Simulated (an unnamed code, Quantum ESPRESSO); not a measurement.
# Au (Gold): vibrational entropy S against temperature, fitted and tested on a withheld row

The database entry behind the starting cell differs from later determinations by our own check (0.1 to 0.3 % short, probably kX units), so it need not match the best structure at ambient conditions.

System: Au (Gold), 1 Au in the cell, space group Fm-3m. Cell as run: a = 2.937, b = 2.937, c = 2.937 Å, angles 60.0, 60.0, 60.0°, 1 atoms.

Method: DFT PBE, scalar-relativistic, plane waves, PseudoDojo norm-conserving pseudopotentials (Quantum ESPRESSO 7.5). Settings shared by all rows: cutoff 76 Ry, 16×16×16 k-mesh, Marzari-Vanderbilt occupations, smearing width 0.02 Ry, 4×4×4 q-mesh, acoustic sum rule “crystal”, DOS mesh 19×19×19. λ is 0.20 by Gaussian broadening on the dense mesh and 0.20 by the unnamed code's sums without a broadening; neither is converged in the meshes. These are harmonic frequencies at zero temperature: anharmonic shifts and linewidths and thermal expansion are left out. Spin-orbit coupling is left out, which can matter for the heavy elements here.

Harmonic thermodynamic functions per atom, summed over the density of states scaled to three modes an atom; melting is ignored.

Results; the value marked ? is withheld:

```csv
temperature (K),vibrational entropy S (J/mol-atom/K)
0,0.00
50,11.39
100,24.98
200,41.17
300,51.07
400,58.17
500,63.70
600,?
700,72.06
800,75.39
900,78.32
1000,80.94
```

Choose a law, fit it, and give the withheld vibrational entropy S (temperature = 600 K).

**Law.** At high temperature the harmonic entropy is S = 3R [ln(T/θ₀) + 1] + b/T², with kθ₀ the geometric mean of ħω, so S − 3R ln T is a straight line in 1/T² (3R = 24.943 J/(mol K), T in K). Only rows from 300 K up are used. In symbols, S − 3R ln T = c0 + c1 (10⁴/T²), with vibrational entropy S in J/mol-atom/K.

**Fit.** Least squares on 7 rows: the means are 0.0388556 for 10⁴/T² and -91.3148 for S − 3R ln T; the sums about the means are Sxx = 0.00819644 and Sxy = 0.0128313. So c1 = Sxy/Sxx = 1.5655 and c0 = -91.3148 − c1 × 0.0388556 = -91.3756.

```csv
temperature (K),10⁴/T²,S − 3R ln T,computed,fit,computed − fit
300,0.11111,-91.2017,51.07,51.070,0.000
400,0.0625,-91.2775,58.17,58.170,0.000
500,0.04,-91.3135,63.70,63.700,0.000
700,0.020408,-91.3462,72.06,72.063,-0.003
800,0.015625,-91.3469,75.39,75.386,0.004
900,0.012346,-91.3549,78.32,78.319,0.001
1000,0.01,-91.3629,80.94,80.943,-0.003
```

The intercept is 3R (1 − ln θ₀), so θ₀ = exp(1 − c0/3R) = 106 K, or 73.7 cm⁻¹.

**Prediction.** At temperature = 600 K, 10⁴/T² = 0.027778, the fit gives S − 3R ln T = -91.3321, so the law predicts 68.229 J/mol-atom/K. The computed value is 68.23 J/mol-atom/K, within one unit of its last digit of the prediction. The row lies between fitted rows, so this is an interpolation.

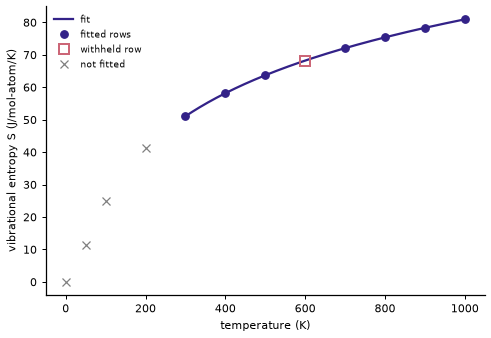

The rows, the fitted law and the withheld row.

Measured cost of this study's runs, whether or not they are used above (PBE, Au, 1 atom, k-mesh 16×16×16, cutoff 76 Ry, q-mesh 4×4×4), on shared hosts:

| program | run | hardware | wall time |
| --- | --- | --- | --- |
| Quantum ESPRESSO's ph.x | phonons by linear response | 4 MPI ranks of Arm Neoverse V2 | 44 min |
| Quantum ESPRESSO's matdyn.x | phonon density of states, Eliashberg function | 1 thread of Arm Neoverse V2 | 15 s |

Each time is that of one step. Some steps read the files of earlier runs, which need not all be listed here.

[Host names and launcher messages were left out of these logs when they were recorded.]

[Logs are printed without paths, hosts, clocks, repeated set-up lines and the standing remarks that a program may print on its own settings, such as how far it seeks lower states.]

[Hosts, paths, dates, database ids (printed as entryN), source tags and the programs' standing remarks are cut or masked in the printed files.]
